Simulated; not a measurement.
# CaCo2As2 (I4/mmm): electronic structure

Aim: bands, density of states, charges and moments of CaCo2As2 (I4/mmm) at its relaxed cell.

Program: an electronic-structure code. Level of theory: DFT PBE, scalar-relativistic, plane waves, PAW. These are calculated values, not measurements.

**What was measured.**

“Crystallographic, Electronic, Thermal and Magnetic Properties of Single-Crystal SrCo2As2”, 2013, arxiv:1306.5222 quotes, for a bulk crystal of CaCo2As2: lattice constant a 3.9831 ± 0.0002 Å; lattice constant c 10.2732 ± 0.0006 Å.

How close the calculation comes is told below.

## (1) The structure to begin with

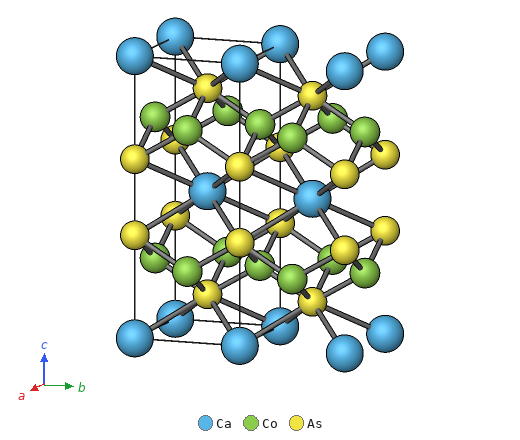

The starting structure, seen slightly off an axis (calcium blue, cobalt green, arsenic yellow). 1×2×1 cells are drawn. Atoms on the faces are drawn again on the opposite ones.

As a file:

```cif
data_structure
_symmetry_space_group_name_H-M 'P 1'
_symmetry_Int_Tables_number 1
_cell_length_a 4.0126
_cell_length_b 4.0126
_cell_length_c 10.2505
_cell_angle_alpha 90.000
_cell_angle_beta 90.000
_cell_angle_gamma 90.000
_cell_volume 165.04
loop_
_atom_site_label
_atom_site_type_symbol
_atom_site_fract_x
_atom_site_fract_y
_atom_site_fract_z
_atom_site_occupancy
Ca1 Ca 0.00000 0.00000 0.00000 1
Co1 Co 0.00000 0.50000 0.25000 1
Co2 Co 0.50000 0.00000 0.25000 1
As1 As 0.00000 0.00000 0.36520 1
As2 As 0.00000 0.00000 0.63480 1
Ca2 Ca 0.50000 0.50000 0.50000 1
Co3 Co 0.50000 0.00000 0.75000 1
Co4 Co 0.00000 0.50000 0.75000 1
As3 As 0.50000 0.50000 0.86520 1
As4 As 0.50000 0.50000 0.13480 1
```

The moments start at Co 0.69, -0.69 μB.

## (2) Bands and density of states at the final cell

Contents of input.yaml:

```yaml
crystal:
  lattice:
    - [4.0125670803, 0.0, 0.0]
    - [0.0, 4.0125670803, 0.0]
    - [0.0, 0.0, 10.2504753875]
  atoms:
    - { symbol: Ca, position: [0.0, 0.0, 6.244e-07] }
    - { symbol: Co, position: [0.0, 0.5, 0.25], spin: 0.69 }
    - { symbol: Co, position: [0.5, 0.0, 0.25], spin: 0.69 }
    - { symbol: As, position: [0.0, 0.0, 0.3652033386] }
    - { symbol: As, position: [0.0, 0.0, 0.6347966356] }
    - { symbol: Ca, position: [0.5, 0.5, 0.4999993756] }
    - { symbol: Co, position: [0.5, 1.0, 0.75], spin: -0.69 }
    - { symbol: Co, position: [1.0, 0.5, 0.75], spin: -0.69 }
    - { symbol: As, position: [0.5, 0.5, 0.8652033644] }
    - { symbol: As, position: [0.5, 0.5, 1.1347966614] }
basis:
  ecutwfc: 420
  ecutrho_ratio: 4
kpoints:
  mp_grid: { grid: [10, 10, 4] }
  band_path:
    path:
      - [[0.0, 0.0, 0.0], [0.5, 0.5, 0.0], [0.5, 0.5, 0.5], [0.5, 0.0, 0.5], [0.0, 0.0, 0.0], [0.0, 0.0, 1.0], [0.42338274, 0.0, 1.0]]
      - [[0.57661726, 0.0, 0.0], [0.0, 0.0, 0.0]]
      - [[0.5, 0.5, 0.0], [0.57661726, 0.42338274, 0.0]]
      - [[0.42338274, 0.42338274, 1.0], [0.0, 0.0, 1.0]]
    npoints: 10
hamiltonian:
  xc: pbe
scf:
  occupations: { method: gaussian, width: 0.05 }
  lower_state_search: "off"
  n_extra_bands: 42
output:
  forces: true
  stress: true
  eigenvalues: true
  populations: true
  dos: { projected: true, de: 0.02, nscf_kmesh: { grid: [15, 15, 6] } }
  bader: false
magnetization:
  spin_polarized: true
checkpoint:
  read: start.run
  write: ck
  compress: false
  write_wavefunctions: false
  write_every: 100000
```

It reads its starting density from start.run, saved by an earlier run on this cell.

Started as:

```console
$ dft run input.yaml --threads 4 --pin off --max-ram 10240MiB --backend cpu --events-out ev --progress --plain --runs-dir out
```

What it wrote:

```text
Warning: checkpoint.read: spin seed differs: saved 0697da6075bb…, current 367998cc9b93…; the loaded state replaces the seed-built initial guess (but the starting_ns of a DFT+U solve that opens without the state's occupation matrices), so the run may converge into the producing seed's basin, or, where the symmetry group that follows from this deck's starting moments and starting_ns does not hold the saved magnetisation, lose that magnetisation at its first build. Where atoms have moved since the state was saved, this difference can also decide whether moments are moved with them. A self-consistent run of this deck without the state starts from its starting moments and, under a DFT+U term, its starting_ns
Warning: RAYON_NUM_THREADS=4 ignored (pool sized by the plan → 4); use --threads N
scf.n_extra_bands = 42 over 74 filled bands (N_el = 148.0): the run solves 116 bands
Engine: dft, x86_64-unknown-linux-gnu
Pseudopotentials: kind: paw
Pseudopotential: Ca, paw, valence charge 10, recommended cutoff 420 eV (normal), Ca.paw
Pseudopotential: Co, paw, valence charge 17, recommended cutoff 420 eV (normal), Co.paw
Pseudopotential: As, paw, valence charge 15, recommended cutoff 420 eV (normal), As.paw
Functional definition: PBE
  parameter kappa = 0.804
  parameter beta = 0.06672455060314922
  exchange = pbe_x(kappa = kappa, mu = beta*pi^2/3)
  correlation = pbe_c(beta = beta)
Crystal: 10 atoms, lattice volume = 165.040 Å³
Basis set: ecut = 420 eV, 3251 PW (Γ), exchange–correlation on 54×54×144 points (8 copies of the dense FFT grid, shifted against one another)
Bands: 116, of which v1, the nominal top of the filled ones, is band 74 counted from 1 (73 counted from 0)
Symmetry: 16 space group operations
Space group: P4/nmm (ITA 129), of the structure as read, at distance tolerance 5.5e-5 Å
Magnetic group: BNS 129.422 (UNI 1082), of the structure as read, at distance tolerance 5.5e-5 Å
k-points: 63 of 400
Non-local potential: Ca, projectors of the file, l = 0: 3, l = 1: 2, l = 2: 2
Non-local potential: Co, projectors of the file, l = 0: 3, l = 1: 2, l = 2: 3, l = 3: 1
Non-local potential: As, projectors of the file, l = 0: 2, l = 1: 2, l = 2: 3, l = 3: 1
PAW form: soft (Blöchl's): semilocal exchange-correlation on the pseudo side does not see the compensation charge
PAW one-centre angular grid: Ca, 110 points (default); XC on 64 Gauss nodes
PAW one-centre angular grid: Co, 590 points (default); XC on 64 Gauss nodes
PAW one-centre angular grid: As, 590 points (default); XC on 64 Gauss nodes
Initial density: read from a saved state, or passed on in memory by an earlier SCF of this step, an earlier step, the calling program or the single point that the run made first
Stability of the state it starts from, as read at its close in the collinear treatment: not read negative (Ritz values of 1 − χ₀K, real part plus size of imaginary part, from 1.0 to 1.2, by its mixing steps under the symmetry group of the SCF that read it); its run was given moments
Starting moments: Σ|m| = 2.76 μB on 4 of 10 sites; this step starts from the density that it was given
Initial wavefunctions: pseudopotential atomic-orbital guess
Functional: x = pbe(κ = 0.804, μ = 0.2195149727645171), c = pbe(β = 0.06672455060314922)
the translation (0.5, 0.5, 0.5) carries every atom to within crystal.symmetry.tolerance of an atom of its element with the starting moment reversed, but both spin channels are solved: the run starts from a saved state that isn't shown to keep it, or this solve from the single point that its walk made first
iter 1 solved again at ethr=7.16e-6 eV; its pass at ethr=3.10e-3 eV (dr2=1.06e-2 eV) is discarded
SCF iter   1: F=—  HF=-43568.869987 eV  |F-HF|=—  |Δ(HF+E_count)|=         —  Δρ=7.29e-6 (↑7.29e-6 ↓7.28e-6)  dr2=7.12e-8  dr2_m=6.04e-10  M=0.000 μB ∫|m|=2.781 μB  β_m=0.30  ethr=7.16e-6  ⟨swp⟩=6.0  Hψ=93110  notcnv=0  defer=4
eigensolver tolerance schedule: the retry pair's looser diagonalisation over-reported the residual by 148804.18 of it (diagonalisation noise at an unbounded share of the residual, at the tolerance the schedule requests for it); recorded, not acted on — ethr = c·dr2/N_el stays at c = 1.0e-1
preconditioner: auto → Kerker (q_TF=auto, 2.679 Å⁻¹)  [metal: Δε(μ)=0.032 eV  Ē_g=14.015 eV  σ=0.050 eV  W_gap=0.35  n_scr=56 (ndim 8)  ℏωp=24.5 eV  f_vac=0.000  D(μ)=2.60/eV (n_scr^D=16)]
spin=Collinear: Kerker preconditioning applied to the charge; magnetization (m = ρ↑ − ρ↓) channel mixes plain (no charge-response kernel on spin).
SCF iter   2: F=—  HF=-43568.869979 eV  |F-HF|=—  |Δ(HF+E_count)|=   8.17e-6  Δρ=5.12e-6 (↑5.12e-6 ↓5.12e-6)  dr2=8.06e-8  dr2_m=5.60e-11  M=0.000 μB ∫|m|=2.781 μB  β_m=0.30  ethr=4.81e-11  ⟨swp⟩=9.5  Hψ=82599  notcnv=0
SCF iter   3: F=-43568.869979 eV  HF=-43568.869979 eV  |F-HF|=5.35e-9  |Δ(HF+E_count)|=   8.47e-9  Δρ=2.07e-6 (↑2.07e-6 ↓2.07e-6)  dr2=7.18e-9  dr2_m=2.59e-11  M=0.000 μB ∫|m|=2.781 μB  ethr=4.81e-11  ⟨swp⟩=2.0  Hψ=39509  notcnv=0
SCF 1 converged in 3 iterations: F = -43568.869979 eV  dr2 = 7.18e-9
NSCF: frozen V_eff on 94 k-points
the translation (0.5, 0.5, 0.5) carries every atom to within crystal.symmetry.tolerance of an atom of its element with the starting moment reversed, but both spin channels are solved: the SCF whose density it solves on was not solved under it
NSCF: frozen V_eff on 144 k-points
the translation (0.5, 0.5, 0.5) carries every atom to within crystal.symmetry.tolerance of an atom of its element with the starting moment reversed, but both spin channels are solved: the SCF whose density it solves on was not solved under it
SCF converged after 3 iterations
Magnetization: 0.0000 μB (74.0000 up, 74.0000 down)
Absolute magnetization: 2.7822 μB (∫|ρ↑−ρ↓|, with the PAW one-centre terms)
Spin contamination: 1.1550 ħ² per cell (⟨S²⟩ above its minimum at these occupations)
Per-site moments (μB) at R_I (Å): [(-8.478428496784716e-8, 1.3017958226810324), (0.6301175454509772, 0.9603078355902103), (0.6301175454509771, 0.9603078355902103), (0.006160680871107799, 0.9603078355902103), (-0.006160569889479252, 0.9603078909265278), (-8.4784284528229e-8, 1.3017958226810324), (-0.630116299805748, 0.9603078909265278), (-0.6301162998057475, 0.9603078909265278), (-0.006160569889479246, 0.9603078909265278), (0.006160680871108092, 0.9603078355902103)]
Free energy (F): -43568.869979 eV
Harris-Foulkes:  -43568.869979 eV  (|F-HF|=5.35e-9)
Internal energy: -43568.866723 eV  (E = F + TS)
E sigma→0 (E₀):  -43568.868351 eV
Entropy (-TS):   -0.003255 eV (-0.326 meV/atom)
Fermi energy:    13.587629 eV
--- Per-component energies (eV) ---
  E_band       = -2237.116136
  E_kinetic    = 2796.821052
  E_local      = -23516.289331  (includes V_loc(G=0)·N_el)
  E_nonlocal   = -712.599404
  E_hartree    = 10935.403894
  E_xc         = -1230.658596
  E_vxc        = -1485.227342  (∫ρ·V_xc dr)
  E_paw        = -15138.256034  (= ΣΔE_a)
  E_vpaw       = -1190.640791  (= ΣTr[D̂ρ^β])
  E_aug_tail   = 0.000262  (compensation charges beyond the density's cutoff)
  E_ewald      = -16703.288565
  E_smearing   = -0.003255  (= −TS)
  E_closure    = -0.000000  (closes the sum)
  Σ components = -43568.869979   (vs F -43568.869979, Δ=0.00e0)
--- Forces (eV/Å), atoms counted from 1 ---
  atom   1  Ca     0.00000000     0.00000000    -0.00002344
  atom   2  Co    -0.00000000     0.00000000     0.00000000
  atom   3  Co     0.00000000     0.00000000     0.00000000
  atom   4  As     0.00000000     0.00000000    -0.00156946
  atom   5  As    -0.00000000     0.00000000     0.00157235
  atom   6  Ca    -0.00000000     0.00000000     0.00002344
  atom   7  Co    -0.00000000     0.00000000     0.00000000
  atom   8  Co     0.00000000     0.00000000    -0.00000000
  atom   9  As     0.00000000     0.00000000    -0.00157235
  atom  10  As    -0.00000000     0.00000000     0.00156946
  max |Σ_I F_I| component: 1.11e-16 eV/Å
--- Stress (GPa, compression-positive) ---
        0.005971       0.000000       0.000000
        0.000000       0.005971      -0.000000
        0.000000      -0.000000       0.022562
  P = ⅓ Tr σ = 0.0115 GPa (0.115 kbar)
--- Band table (eV; the first three rows and the last of 126) ---
  k-point 0 ↑: bands = ["-81.5236", "-81.5169", "-80.7738", "-80.7670", "-44.9614", "-44.9614", "-44.9216", "-44.9216", "-44.6369", "-44.6286", "-44.1492", "-44.1492", "-44.1081", "-44.1081", "-44.0682", "-44.0595", "-27.3929", "-27.3927", "-22.4082", "-22.4075", "-22.3864", "-22.3864", "-22.3847", "-22.3847", "-22.3740", "-22.3740", "-22.3724", "-22.3724", "-22.3690", "-22.3682", "-22.3253", "-22.3233", "-22.3216", "-22.3196", "-22.3121", "-22.3099", "-22.3096", "-22.3074", "-8.4368", "-8.4368", "-8.4367", "-8.4367", "-8.4179", "-8.4076", "0.1933", "1.2089", "1.3421", "2.9471", "7.2982", "8.2544", "9.7019", "9.7019", "10.0158", "10.0158", "10.0725", "10.0725", "10.1632", "10.4030", "10.4535", "10.4648", "10.4648", "11.3494", "11.7783", "12.4227", "12.4648", "12.4873", "12.6555", "12.6555", "12.6908", "12.8556", "13.0765", "13.0765", "13.6445", "13.9313", "14.2649", "14.3590", "14.9796", "15.0184", "15.0184", "16.0515", "16.1243", "16.1243", "16.1996", "17.2425", "17.2722", "17.3268", "17.6880", "17.7840", "18.0187", "18.0769", "18.0769", "18.5932", "18.5932", "19.2223", "19.3627", "19.4284", "19.4284", "19.4892", "19.7897", "22.0134", "22.2994", "22.2994", "23.3041", "23.3041", "24.1329", "24.4706", "25.3785", "26.0197", "26.2880", "26.3424", "26.3424", "26.4336", "26.4336", "26.5826", "26.5826", "26.6680"]
[... 3 lines left out ...]
--- Löwdin populations: 10 sites ---
  site symbol       q [e]    m [muB]
     0     Ca      8.4382    -0.0000
     1     Co     16.6726     0.6185
     2     Co     16.6726     0.6185
     3     As     15.6310     0.0454
     4     As     15.6310    -0.0454
     5     Ca      8.4382    -0.0000
     6     Co     16.6726    -0.6185
     7     Co     16.6726    -0.6185
     8     As     15.6310    -0.0454
     9     As     15.6310     0.0454
  spilling = 0.012901 (of n_electrons = 148.000000)
```

Wall time 65 s (4 threads of Intel Xeon 6975P-C (Granite Rapids), shared host); peak memory 3.2 GiB.

This gives: volume 16.504 Å³/atom, pressure 0.01 GPa, a metal on this mesh, moments in the atoms' spheres Co 0.63, -0.63 μB.

From the band file, the three levels under and over the Fermi level at the path's corners (eV, zero at the Fermi level):

| point | filled | empty |
| --- | --- | --- |
| Γ ↑ | -0.73 -0.51 -0.51 | 0.06 0.34 0.68 |
| X ↑ | -0.77 -0.53 -0.53 | 0.28 0.28 0.45 |
| P ↑ | -0.77 -0.51 -0.51 | 0.22 0.22 0.46 |
| N ↑ | -1.23 -0.91 -0.91 | 0.25 0.25 0.85 |
| M ↑ | -0.73 -0.51 -0.51 | 0.06 0.34 0.68 |
| S ↑ | -0.76 -0.33 -0.17 | 0.07 0.16 0.43 |
| S0 ↑ | -0.76 -0.33 -0.17 | 0.07 0.16 0.43 |
| R ↑ | -0.56 -0.52 -0.47 | 0.21 0.45 0.64 |
| G ↑ | -0.56 -0.52 -0.47 | 0.21 0.45 0.64 |
| Γ ↓ | -0.73 -0.51 -0.51 | 0.06 0.34 0.68 |
| X ↓ | -0.77 -0.53 -0.53 | 0.28 0.28 0.45 |
| P ↓ | -0.77 -0.51 -0.51 | 0.22 0.22 0.46 |
| N ↓ | -1.23 -0.91 -0.91 | 0.25 0.25 0.85 |
| M ↓ | -0.73 -0.51 -0.51 | 0.06 0.34 0.68 |
| S ↓ | -0.76 -0.33 -0.17 | 0.07 0.16 0.43 |
| S0 ↓ | -0.76 -0.33 -0.17 | 0.07 0.16 0.43 |
| R ↓ | -0.56 -0.52 -0.47 | 0.21 0.45 0.64 |
| G ↓ | -0.56 -0.52 -0.47 | 0.21 0.45 0.64 |

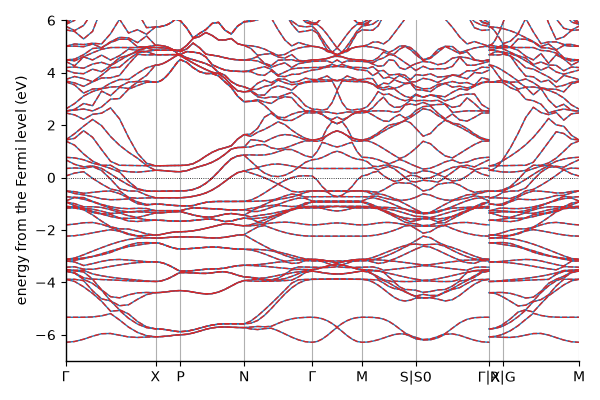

Bands along the path; spin up solid blue, spin down dashed red. Levels are joined in order of energy over 10 intervals a leg, so crossings can look like kinks. Deeper bands lie below the window.

The density of states, summed over windows 1 eV wide (Fermi level at zero):

| from | to | up | down | Co 3d | As 4p |
| --- | --- | --- | --- | --- | --- |
| -7 | -6 | 0.17 | 0.17 | 0.03 | 0.24 |
| -6 | -5 | 2.75 | 2.75 | 0.74 | 3.59 |
| -5 | -4 | 2.53 | 2.53 | 1.16 | 3.30 |
| -4 | -3 | 4.88 | 4.88 | 3.67 | 5.58 |
| -3 | -2 | 3.38 | 3.38 | 5.31 | 0.92 |
| -2 | -1 | 7.58 | 7.58 | 13.82 | 0.42 |
| -1 | 0 | 4.53 | 4.53 | 7.19 | 1.01 |
| 0 | 1 | 3.40 | 3.40 | 3.99 | 1.71 |
| 1 | 2 | 1.96 | 1.96 | 1.32 | 1.51 |
| 2 | 3 | 1.46 | 1.46 | 0.57 | 0.82 |
| 3 | 4 | 4.36 | 4.36 | 0.66 | 0.79 |
| 4 | 5 | 5.44 | 5.44 | 0.39 | 0.88 |
| 5 | 6 | 2.68 | 2.68 | 0.19 | 0.45 |

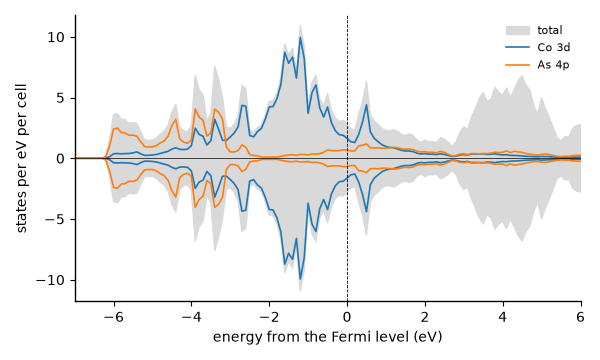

Total and projected density of states, spin up above the axis and spin down below, in bins of 0.1 eV; the range shown is -7 to 6 eV.

The projection uses the shells of the potentials' files: it has no valence p orbitals on Ca, Co, nor d on Ca, so such weight is missing from the shares.

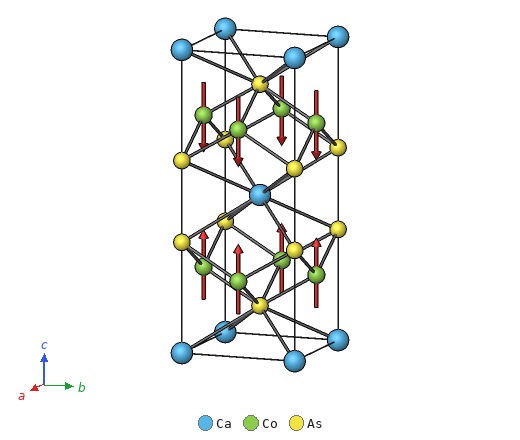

Spin moments on the atoms; the longest arrow is 0.63 μB, and the direction is arbitrary without spin–orbit coupling.

## (3) Summary of results

| quantity | value |
| --- | --- |
| pressure | 0.01 GPa |
| gap | none (metal) |
| states at the Fermi level | about 7.4 (mean within 0.5 eV; 5.5 at the level itself) per eV per cell |
| spin moments in spheres | Co 0.63, -0.63 μB |

**Reading.** Only this one magnetic order is considered here. There is no gap at this level of theory; the largest share of the states at the Fermi level is Co 3d (67 % of the projected weight, then As 4p with 26 %). A measured lattice constant a of CaCo2As2 is 3.9831 Å (quoted in “Crystallographic, Electronic, Thermal and Magnetic Properties of Single-Crystal SrCo2As2”, 2013, arxiv:1306.5222); the calculated 4.013 Å misses it by +0.7 %. The calculation is for 0 K without zero-point motion. Against the measured lattice constant c of CaCo2As2, 10.2732 Å (quoted in “Crystallographic, Electronic, Thermal and Magnetic Properties of Single-Crystal SrCo2As2”, 2013, arxiv:1306.5222), the calculated 10.250 Å is off by -0.2 %. 2 values of this kind are on record (10.27 to 10.2732 Å); this one was drawn at random, those with a stated uncertainty first.
